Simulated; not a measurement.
# C8H12Ge: a spread of methods and bases

How do the results and run time of C8H12Ge respond when the settings are drawn wide?

Program: an electronic-structure code, Gaussian basis. Level of theory: the settings change from run to run. These are calculated values, not measurements.

### 1 The relaxed structure

The geometry comes from an earlier relaxation with PBE0-D4 in a triple-zeta def2 set; it is a stationary point, not always the lowest conformer.

SMILES `C=[CH][Ge]([CH]=C)([CH]=C)[CH]=C`, 21 atoms, charge 0, spin multiplicity 1.

Atoms are counted from 1 here; the program's logs count them from 0.

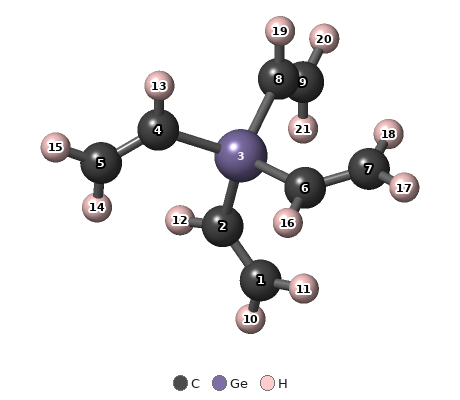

The structure; carbon dark grey, germanium purple, hydrogen pink; atoms are numbered from 1 in the order of the file.

### 2 HSE06/def2-TZVPD

in.yaml reads:

```yaml
crystal:
  periodic: [false, false, false]
  atoms:
    - {symbol: C, position_ang: [-1.414439, 2.000386, -0.839197]}
    - {symbol: C, position_ang: [-0.171779, 1.551009, -0.706389]}
    - {symbol: Ge, position_ang: [0.256800, -0.099398, 0.225376]}
    - {symbol: C, position_ang: [1.778347, 0.188003, 1.401061]}
    - {symbol: C, position_ang: [2.292861, 1.385260, 1.656244]}
    - {symbol: C, position_ang: [-1.283157, -0.673934, 1.266838]}
    - {symbol: C, position_ang: [-2.061366, -1.688408, 0.908054]}
    - {symbol: C, position_ang: [0.685451, -1.481658, -1.074179]}
    - {symbol: C, position_ang: [0.390659, -1.375530, -2.364604]}
    - {symbol: H, position_ang: [-1.642872, 2.913863, -1.382490]}
    - {symbol: H, position_ang: [-2.261754, 1.471538, -0.410665]}
    - {symbol: H, position_ang: [0.640273, 2.115589, -1.160695]}
    - {symbol: H, position_ang: [2.226349, -0.682965, 1.876806]}
    - {symbol: H, position_ang: [1.886876, 2.291269, 1.214588]}
    - {symbol: H, position_ang: [3.143414, 1.518259, 2.319954]}
    - {symbol: H, position_ang: [-1.512002, -0.131934, 2.182626]}
    - {symbol: H, position_ang: [-2.920957, -1.993858, 1.499438]}
    - {symbol: H, position_ang: [-1.872192, -2.260011, 0.003250]}
    - {symbol: H, position_ang: [1.188132, -2.381742, -0.724468]}
    - {symbol: H, position_ang: [0.636523, -2.156940, -3.079229]}
    - {symbol: H, position_ang: [-0.109766, -0.497999, -2.765417]}
basis:
  gaussian: {orbitals: def2-TZVPD}
hamiltonian: {xc: {name: HSE06}}
output: {forces: true}
```

Run with:

```console
$ dft run in.yaml --threads 4 --pin off --events-out ev --progress --plain --max-ram 63488MiB --backend cuda --devices 0, --max-vram 37GiB
```

The program printed (excerpt; [...] marks lines left out):

```text
Functional definition: HSE06
  name "HSE06"
  cite "Heyd, Scuseria & Ernzerhof, J. Chem. Phys. 118, 8207 (2003) doi:10.1063/1.1564060"
  cite "Krukau, Vydrov, Izmaylov & Scuseria, J. Chem. Phys. 125, 224106 (2006) doi:10.1063/1.2404663"
  cite "Heyd & Scuseria, J. Chem. Phys. 120, 7274 (2004) doi:10.1063/1.1668634"
  cite "Ernzerhof & Perdew, J. Chem. Phys. 109, 3313 (1998) doi:10.1063/1.476928"
  cite "Perdew, Burke & Ernzerhof, Phys. Rev. Lett. 77, 3865 (1996) doi:10.1103/PhysRevLett.77.3865"
  parent pbe
[...]
  # The whole range is PBE's own exchange, as in plane waves. The composition of these papers is wPBEh.
[...]
2430 factors; their error is unknown
302 factors; integrals over basis functions are off by at most 2.7e-7 eV
[...]
mean field -64992.20294167 eV, -2388.4194048090 hartree, gradient 2.5e-5 eV, S^2 0.000000; 0 other end points of the search recorded, 0 dependent functions left out
[...]
reference -64992.20301074 eV, -2388.4194073474 hartree; 46, 46 occupied and 412, 412 virtual orbitals, 2430 factors
Total energy: -64992.20301074 eV, -2388.4194073474 hartree
Atom 0 at    -1.414439     2.000386    -0.839197 Å, force    -0.036091     0.030939    -0.009667 eV/Å
Atom 1 at    -0.171779     1.551009    -0.706389 Å, force     0.008775     0.016096    -0.007953 eV/Å
Atom 2 at     0.256800    -0.099398     0.225376 Å, force     0.008564    -0.002267     0.003860 eV/Å
[...]
Atom 5 at    -1.283157    -0.673934     1.266838 Å, force    -0.008567     0.001606     0.025959 eV/Å
Atom 6 at    -2.061366    -1.688408     0.908054 Å, force    -0.034001    -0.032619     0.003103 eV/Å
Atom 7 at     0.685451    -1.481658    -1.074179 Å, force     0.016454    -0.020347     0.001858 eV/Å
Atom 8 at     0.390659    -1.375530    -2.364604 Å, force     0.000109    -0.011207    -0.047055 eV/Å
Atom 9 at    -1.642872     2.913863    -1.382490 Å, force    -0.003539     0.011685    -0.004649 eV/Å
Atom 10 at    -2.261754     1.471538    -0.410665 Å, force    -0.005112     0.007455     0.001916 eV/Å
Atom 11 at     0.640273     2.115589    -1.160695 Å, force     0.009359     0.007930    -0.009208 eV/Å
Atom 12 at     2.226349    -0.682965     1.876806 Å, force     0.010962    -0.004050     0.003337 eV/Å
Atom 13 at     1.886876     2.291269     1.214588 Å, force     0.001801     0.009458     0.004112 eV/Å
Atom 14 at     3.143414     1.518259     2.319954 Å, force     0.005510     0.003644     0.007829 eV/Å
Atom 15 at    -1.512002    -0.131934     2.182626 Å, force    -0.003929     0.002441     0.008833 eV/Å
Atom 16 at    -2.920957    -1.993858     1.499438 Å, force    -0.008641    -0.004054     0.005999 eV/Å
Atom 17 at    -1.872192    -2.260011     0.003250 Å, force    -0.005609    -0.008033    -0.000890 eV/Å
Atom 18 at     1.188132    -2.381742    -0.724468 Å, force     0.006718    -0.011581     0.000363 eV/Å
Atom 19 at     0.636523    -2.156940    -3.079229 Å, force     0.000675    -0.009429    -0.008123 eV/Å
Atom 20 at    -0.109766    -0.497999    -2.765417 Å, force    -0.000292    -0.001271    -0.010435 eV/Å
Dipole moment:    -0.027717     0.004443    -0.018751 e Å
```

Run time: 3.5 s. Hardware: 1 × H100 (card shared with other runs) with 4 threads of AMD EPYC 7R13, shared host; peak host memory 1.1 GiB.

Largest force 0.049 eV/Å, dipole 0.16 D.

### 3 B2PLYP/aug-cc-pVDZ

Options: charge -1, multiplicity 2, the search for lower states set to light.

in.yaml: that of step 2 with these lines changed.

```diff
@@ -25,4 +25,7 @@
 basis:
-  gaussian: {orbitals: def2-TZVPD}
-hamiltonian: {xc: {name: HSE06}}
+  gaussian: {orbitals: aug-cc-pVDZ}
+total_charge: -1
+magnetization: {spin_polarized: true, initial_magnetization: 1}
+hamiltonian: {xc: {name: B2PLYP}}
+scf: {lower_state_search: light}
 output: {forces: true}
```

Same command.

The program printed (excerpt; [...] marks lines left out):

```text
Functional definition: B2PLYP
  name "B2PLYP"
  cite "Grimme, J. Chem. Phys. 124, 034108 (2006) doi:10.1063/1.2148954"
  cite "Becke, Phys. Rev. A 38, 3098 (1988) doi:10.1103/PhysRevA.38.3098"
  cite "Lee, Yang & Parr, Phys. Rev. B 37, 785 (1988) doi:10.1103/PhysRevB.37.785"
[...]
3325 factors; integrals over basis functions are off by at most 6.0e-4 eV
[...]
mean field -64974.94652456 eV, -2387.7852431770 hartree, gradient 7.6e-6 eV, S^2 0.750031; 12 other end points of the search recorded, 0 dependent functions left out
17 core orbitals not correlated: weight in the atoms' cores, before any rotation towards them, 1.000 or more for the frozen orbitals, at most 0.000 for the correlated occupied ones
reference -64974.94668012 eV, -2387.7852488936 hartree; 30, 29 occupied and 281, 282 virtual orbitals, 3325 factors
second order -42.05345171 eV of doubles, -0.00000000 eV of singles
[...]
Atom 11 at     0.640273     2.115589    -1.160695 Å, force     0.185502     0.130517    -0.112135 eV/Å
Atom 12 at     2.226349    -0.682965     1.876806 Å, force     0.104735    -0.188712     0.109022 eV/Å
Atom 13 at     1.886876     2.291269     1.214588 Å, force    -0.059745     0.191139    -0.066705 eV/Å
Atom 14 at     3.143414     1.518259     2.319954 Å, force     0.208129     0.048908     0.160485 eV/Å
Atom 15 at    -1.512002    -0.131934     2.182626 Å, force    -0.056131     0.122131     0.205391 eV/Å
Atom 16 at    -2.920957    -1.993858     1.499438 Å, force    -0.201865    -0.084489     0.126774 eV/Å
Atom 17 at    -1.872192    -2.260011     0.003250 Å, force     0.005674    -0.126270    -0.163618 eV/Å
Atom 18 at     1.188132    -2.381742    -0.724468 Å, force     0.112886    -0.214404     0.078074 eV/Å
Atom 19 at     0.636523    -2.156940    -3.079229 Å, force     0.052291    -0.179856    -0.179200 eV/Å
Atom 20 at    -0.109766    -0.497999    -2.765417 Å, force    -0.096804     0.152415    -0.105809 eV/Å
Dipole moment:     0.043994    -0.052654     0.051026 e Å
```

Wall time 21 s (1 × H100 (card shared with other runs) with 4 threads of AMD EPYC 7R13, shared host); peak host memory 3.4 GiB.

Largest force 0.875 eV/Å, ⟨S²⟩ 0.750.

### 4 r2SCANh/def2-mTZVPP

This run has charge +1, multiplicity 2, D4 dispersion.

in.yaml: that of step 3 with these lines changed.

```diff
@@ -25,7 +25,5 @@
 basis:
-  gaussian: {orbitals: aug-cc-pVDZ}
-total_charge: -1
+  gaussian: {orbitals: def2-mTZVPP}
+total_charge: 1
 magnetization: {spin_polarized: true, initial_magnetization: 1}
-hamiltonian: {xc: {name: B2PLYP}}
-scf: {lower_state_search: light}
-output: {forces: true}
+hamiltonian: {xc: {name: r2SCANh}, dispersion: d4}
```

Run with:

```console
$ dft run in.yaml --threads 4 --pin off --events-out ev --progress --plain --max-ram 63488MiB --backend cpu
```

The program printed (excerpt; [...] marks lines left out):

```text
Functional definition: r2SCANh
  name "r2SCANh"
  cite "Bursch, Neugebauer, Ehlert & Grimme, J. Chem. Phys. 156, 134105 (2022) doi:10.1063/5.0086040"
  cite "Furness, Kaplan, Ning, Perdew & Sun, J. Phys. Chem. Lett. 11, 8208 (2020) doi:10.1021/acs.jpclett.0c02405"
  cite "Furness, Kaplan, Ning, Perdew & Sun, J. Phys. Chem. Lett. 11, 9248 (2020) doi:10.1021/acs.jpclett.0c03077"
  parent r2scan
[...]
2546 factors; their error is unknown
[...]
mean field -64994.81438574 eV, -2388.5153736085 hartree, gradient 7.1e-6 eV, S^2 0.758700; 10 other end points of the search recorded, 0 dependent functions left out
reference -64994.81440053 eV, -2388.5153741521 hartree; 46, 45 occupied and 202, 203 virtual orbitals, 2546 factors
Total energy: -64994.97958989 eV, -2388.5214447490 hartree
```

Run time: 2 min. Hardware: 4 threads of AMD EPYC 7R13, shared host; peak memory 2.4 GiB.

⟨S²⟩ 0.759.

### 5 PBE/aug-pcseg-2

This run has high accuracy.

in.yaml: that of step 4 with these lines changed.

```diff
@@ -25,5 +25,5 @@
 basis:
-  gaussian: {orbitals: def2-mTZVPP}
-total_charge: 1
-magnetization: {spin_polarized: true, initial_magnetization: 1}
-hamiltonian: {xc: {name: r2SCANh}, dispersion: d4}
+  gaussian: {orbitals: aug-pcseg-2}
+hamiltonian: {xc: {name: PBE}}
+accuracy: high
+output: {forces: true}
```

Run with:

```console
$ dft run in.yaml --threads 4 --pin off --events-out ev --progress --plain --max-ram 63488MiB --backend cuda --devices 0, --max-vram 37GiB
```

The program printed (excerpt; [...] marks lines left out):

```text
Functional definition: PBE
  name "PBE"
  cite "Perdew, Burke & Ernzerhof, Phys. Rev. Lett. 77, 3865 (1996) doi:10.1103/PhysRevLett.77.3865"
  parent pbe
[...]
10096 factors; integrals over basis functions are off by at most 4.6e-9 eV
[...]
mean field -64991.52432967 eV, -2388.3944662778 hartree, gradient 4.2e-8 eV, S^2 0.000000; 0 other end points of the search recorded, 0 dependent functions left out
[...]
reference -64991.52434140 eV, -2388.3944667090 hartree; 46, 46 occupied and 657, 657 virtual orbitals, 10096 factors
Total energy: -64991.52434140 eV, -2388.3944667090 hartree
Atom 0 at    -1.414439     2.000386    -0.839197 Å, force    -0.329744     0.138809    -0.043410 eV/Å
Atom 1 at    -0.171779     1.551009    -0.706389 Å, force     0.283699    -0.067987     0.019350 eV/Å
Atom 2 at     0.256800    -0.099398     0.225376 Å, force     0.050020    -0.006747     0.030935 eV/Å
[...]
Atom 11 at     0.640273     2.115589    -1.160695 Å, force     0.192175     0.103227    -0.089027 eV/Å
Atom 12 at     2.226349    -0.682965     1.876806 Å, force     0.081132    -0.197303     0.084053 eV/Å
Atom 13 at     1.886876     2.291269     1.214588 Å, force    -0.067848     0.200368    -0.077053 eV/Å
Atom 14 at     3.143414     1.518259     2.319954 Å, force     0.178434     0.043806     0.140243 eV/Å
Atom 15 at    -1.512002    -0.131934     2.182626 Å, force    -0.024309     0.128749     0.188350 eV/Å
Atom 16 at    -2.920957    -1.993858     1.499438 Å, force    -0.185802    -0.075416     0.116828 eV/Å
Atom 17 at    -1.872192    -2.260011     0.003250 Å, force     0.017508    -0.132488    -0.179095 eV/Å
Atom 18 at     1.188132    -2.381742    -0.724468 Å, force     0.109714    -0.179813     0.099169 eV/Å
Atom 19 at     0.636523    -2.156940    -3.079229 Å, force     0.045524    -0.160125    -0.163226 eV/Å
Atom 20 at    -0.109766    -0.497999    -2.765417 Å, force    -0.101199     0.167015    -0.107093 eV/Å
Dipole moment:    -0.024322     0.001441    -0.014887 e Å
```

Wall time 17 s (1 × H100 (card shared with other runs) with 4 threads of AMD EPYC 7R13, shared host); peak host memory 2.8 GiB.

Largest force 0.361 eV/Å, dipole 0.14 D.

### 6 wB97M-V/def2-mTZVPP

Options: atoms shaken by 0.08 Å, the search for lower states set to full.

in.yaml reads:

```yaml
crystal:
  periodic: [false, false, false]
  atoms:
    - {symbol: C, position_ang: [-1.329636, 2.116767, -0.879231]}
    - {symbol: C, position_ang: [-0.260552, 1.625143, -0.737880]}
    - {symbol: Ge, position_ang: [0.320519, -0.184000, 0.376933]}
    - {symbol: C, position_ang: [1.733533, 0.264439, 1.337819]}
    - {symbol: C, position_ang: [2.329957, 1.419843, 1.817174]}
    - {symbol: C, position_ang: [-1.162861, -0.633151, 1.268806]}
    - {symbol: C, position_ang: [-1.892700, -1.596533, 0.963047]}
    - {symbol: C, position_ang: [0.799311, -1.536821, -1.035410]}
    - {symbol: C, position_ang: [0.348886, -1.333819, -2.471348]}
    - {symbol: H, position_ang: [-1.579467, 2.756433, -1.257634]}
    - {symbol: H, position_ang: [-2.303853, 1.448372, -0.358805]}
    - {symbol: H, position_ang: [0.561667, 2.241941, -1.089201]}
    - {symbol: H, position_ang: [2.373696, -0.672220, 1.840792]}
    - {symbol: H, position_ang: [1.911170, 2.314683, 1.152946]}
    - {symbol: H, position_ang: [3.169260, 1.507022, 2.301127]}
    - {symbol: H, position_ang: [-1.416116, -0.032308, 2.023125]}
    - {symbol: H, position_ang: [-3.059914, -2.072193, 1.691125]}
    - {symbol: H, position_ang: [-1.992017, -2.269489, -0.125536]}
    - {symbol: H, position_ang: [1.172846, -2.370634, -0.725375]}
    - {symbol: H, position_ang: [0.621491, -2.228330, -3.155423]}
    - {symbol: H, position_ang: [-0.163475, -0.439659, -2.681359]}
basis:
  gaussian: {orbitals: def2-mTZVPP}
hamiltonian: {xc: {name: wB97M-V}}
scf: {lower_state_search: full}
output: {forces: true}
```

Run with:

```console
$ dft run in.yaml --threads 4 --pin off --events-out ev --progress --plain --max-ram 63488MiB --backend cpu
```

The program printed (excerpt; [...] marks lines left out):

```text
Functional definition: wB97M-V
  name "wB97M-V"
  cite "Mardirossian & Head-Gordon, J. Chem. Phys. 144, 214110 (2016) doi:10.1063/1.4952647"
  cite "Becke, J. Chem. Phys. 107, 8554 (1997) doi:10.1063/1.475007"
  cite "Vydrov & Van Voorhis, J. Chem. Phys. 133, 244103 (2010) doi:10.1063/1.3521275"
  # Of w^i u^j: cxij and so on, Table III.
[...]
  gx(w, u) = 1 - cx + cx01*u + cx10*w
  gss(w, u) = css00 + css04*u^4 + css10*w + css20*w^2 + css43*w^4*u^3
  gos(w, u) = cos00 + cos10*w + (cos20 + cos21*u)*w^2 + (cos60 + cos61*u)*w^6
[...]
      + integral(e_c_pw_mod_opposite_spin*gos(b97_w_opposite, b97_u_opposite)) + vv10(b, c)
2318 factors; integrals over basis functions are off by at most 1.1e-3 eV
534 factors; integrals over basis functions are off by at most 7.3e-6 eV
[...]
Atom 11 at     0.561667     2.241941    -1.089201 Å, force     0.635365    -0.309547    -0.298609 eV/Å
Atom 12 at     2.373696    -0.672220     1.840792 Å, force    -1.970291     1.876078    -1.388439 eV/Å
Atom 13 at     1.911170     2.314683     1.152946 Å, force     1.044002    -1.169643     2.247826 eV/Å
Atom 14 at     3.169260     1.507022     2.301127 Å, force     4.385137     0.299178     2.934675 eV/Å
Atom 15 at    -1.416116    -0.032308     2.023125 Å, force    -0.870977     2.058800     3.462820 eV/Å
Atom 16 at    -3.059914    -2.072193     1.691125 Å, force     3.750351     1.950161    -2.056408 eV/Å
Atom 17 at    -1.992017    -2.269489    -0.125536 Å, force     1.190530     2.000337     3.409131 eV/Å
Atom 18 at     1.172846    -2.370634    -0.725375 Å, force     2.596272    -5.309013     1.370380 eV/Å
Atom 19 at     0.621491    -2.228330    -3.155423 Å, force    -0.827591     2.065523     0.815565 eV/Å
Atom 20 at    -0.163475    -0.439659    -2.681359 Å, force    -0.470207     0.836775    -0.774419 eV/Å
Dipole moment:     0.128485    -0.113042     0.126376 e Å
```

Wall time 17 s (4 threads of AMD EPYC 7R13, shared host); peak memory 1.3 GiB.

Largest force 27.070 eV/Å, dipole 1.02 D.

### 7 SVWN5/ANO-RCC-VTZP

Options: charge -1, multiplicity 2.

in.yaml reads:

```yaml
crystal:
  periodic: [false, false, false]
  atoms:
    - {symbol: C, position_ang: [-1.414439, 2.000386, -0.839197]}
    - {symbol: C, position_ang: [-0.171779, 1.551009, -0.706389]}
    - {symbol: Ge, position_ang: [0.256800, -0.099398, 0.225376]}
    - {symbol: C, position_ang: [1.778347, 0.188003, 1.401061]}
    - {symbol: C, position_ang: [2.292861, 1.385260, 1.656244]}
    - {symbol: C, position_ang: [-1.283157, -0.673934, 1.266838]}
    - {symbol: C, position_ang: [-2.061366, -1.688408, 0.908054]}
    - {symbol: C, position_ang: [0.685451, -1.481658, -1.074179]}
    - {symbol: C, position_ang: [0.390659, -1.375530, -2.364604]}
    - {symbol: H, position_ang: [-1.642872, 2.913863, -1.382490]}
    - {symbol: H, position_ang: [-2.261754, 1.471538, -0.410665]}
    - {symbol: H, position_ang: [0.640273, 2.115589, -1.160695]}
    - {symbol: H, position_ang: [2.226349, -0.682965, 1.876806]}
    - {symbol: H, position_ang: [1.886876, 2.291269, 1.214588]}
    - {symbol: H, position_ang: [3.143414, 1.518259, 2.319954]}
    - {symbol: H, position_ang: [-1.512002, -0.131934, 2.182626]}
    - {symbol: H, position_ang: [-2.920957, -1.993858, 1.499438]}
    - {symbol: H, position_ang: [-1.872192, -2.260011, 0.003250]}
    - {symbol: H, position_ang: [1.188132, -2.381742, -0.724468]}
    - {symbol: H, position_ang: [0.636523, -2.156940, -3.079229]}
    - {symbol: H, position_ang: [-0.109766, -0.497999, -2.765417]}
basis:
  gaussian: {orbitals: ANO-RCC-VTZP}
total_charge: -1
magnetization: {spin_polarized: true, initial_magnetization: 1}
hamiltonian: {xc: {name: SVWN5}}
```

Run with:

```console
$ dft run in.yaml --threads 4 --pin off --events-out ev --progress --plain --max-ram 63488MiB --backend cuda --devices 0, --max-vram 37GiB
```

The program printed (excerpt; [...] marks lines left out):

```text
Functional definition: SVWN5
  name "SVWN5"
  cite "Dirac, Proc. Camb. Phil. Soc. 26, 376 (1930) doi:10.1017/S0305004100016108"
  cite "Slater, Phys. Rev. 81, 385 (1951) doi:10.1103/PhysRev.81.385"
  cite "Vosko, Wilk & Nusair, Can. J. Phys. 58, 1200 (1980) doi:10.1139/p80-159"
[...]
2819 factors; their error is unknown
[...]
mean field -65438.54714590 eV, -2404.8222517714 hartree, gradient 8.5e-6 eV, S^2 0.750495; 10 other end points of the search recorded, 0 dependent functions left out
reference -65438.54723885 eV, -2404.8222551872 hartree; 47, 46 occupied and 404, 405 virtual orbitals, 2819 factors
Total energy: -65438.54723885 eV, -2404.8222551872 hartree
Relativity: scalar
```

It took 31 s on 1 × H100 (card shared with other runs) with 4 threads of AMD EPYC 7R13, shared host; peak host memory 1.4 GiB.

⟨S²⟩ 0.750.

### 8 PBE0-DH/pcseg-2

in.yaml: that of step 7 with these lines changed.

```diff
@@ -25,5 +25,4 @@
 basis:
-  gaussian: {orbitals: ANO-RCC-VTZP}
-total_charge: -1
-magnetization: {spin_polarized: true, initial_magnetization: 1}
-hamiltonian: {xc: {name: SVWN5}}
+  gaussian: {orbitals: pcseg-2}
+hamiltonian: {xc: {name: PBE0-DH}}
+output: {forces: true}
```

Launched as before.

The program printed (excerpt; [...] marks lines left out):

```text
Functional definition: PBE0-DH
  name "PBE0-DH"
  cite "Brémond & Adamo, J. Chem. Phys. 135, 024106 (2011) doi:10.1063/1.3604569"
  cite "Perdew, Burke & Ernzerhof, Phys. Rev. Lett. 77, 3865 (1996) doi:10.1103/PhysRevLett.77.3865"
[...]
2666 factors; integrals over basis functions are off by at most 9.2e-4 eV
[...]
mean field -64984.39797405 eV, -2388.1325775394 hartree, gradient 2.6e-6 eV, S^2 0.000000; 0 other end points of the search recorded, 0 dependent functions left out
17 core orbitals not correlated: weight in the atoms' cores, before any rotation towards them, 1.000 or more for the frozen orbitals, at most 0.000 for the correlated occupied ones
reference -64984.39801177 eV, -2388.1325789254 hartree; 29, 29 occupied and 405, 405 virtual orbitals, 2666 factors
second order -49.67817878 eV of doubles, -0.00000000 eV of singles
[...]
Atom 11 at     0.640273     2.115589    -1.160695 Å, force    -0.125010    -0.075727     0.060906 eV/Å
Atom 12 at     2.226349    -0.682965     1.876806 Å, force    -0.054155     0.143141    -0.068498 eV/Å
Atom 13 at     1.886876     2.291269     1.214588 Å, force     0.055176    -0.149443     0.066915 eV/Å
Atom 14 at     3.143414     1.518259     2.319954 Å, force    -0.137340    -0.026470    -0.101567 eV/Å
Atom 15 at    -1.512002    -0.131934     2.182626 Å, force     0.025182    -0.090771    -0.135492 eV/Å
Atom 16 at    -2.920957    -1.993858     1.499438 Å, force     0.135958     0.052228    -0.088053 eV/Å
Atom 17 at    -1.872192    -2.260011     0.003250 Å, force    -0.021840     0.095559     0.142905 eV/Å
Atom 18 at     1.188132    -2.381742    -0.724468 Å, force    -0.073782     0.129346    -0.065712 eV/Å
Atom 19 at     0.636523    -2.156940    -3.079229 Å, force    -0.037782     0.116611     0.116811 eV/Å
Atom 20 at    -0.109766    -0.497999    -2.765417 Å, force     0.080837    -0.136801     0.072040 eV/Å
Dipole moment:    -0.030268     0.006146    -0.022056 e Å
```

Run time: 10 s. Hardware: 1 × H100 (card shared with other runs) with 4 threads of AMD EPYC 7R13, shared host; peak host memory 2.9 GiB.

Largest force 0.176 eV/Å, dipole 0.18 D.

[end of part 1 of 2]
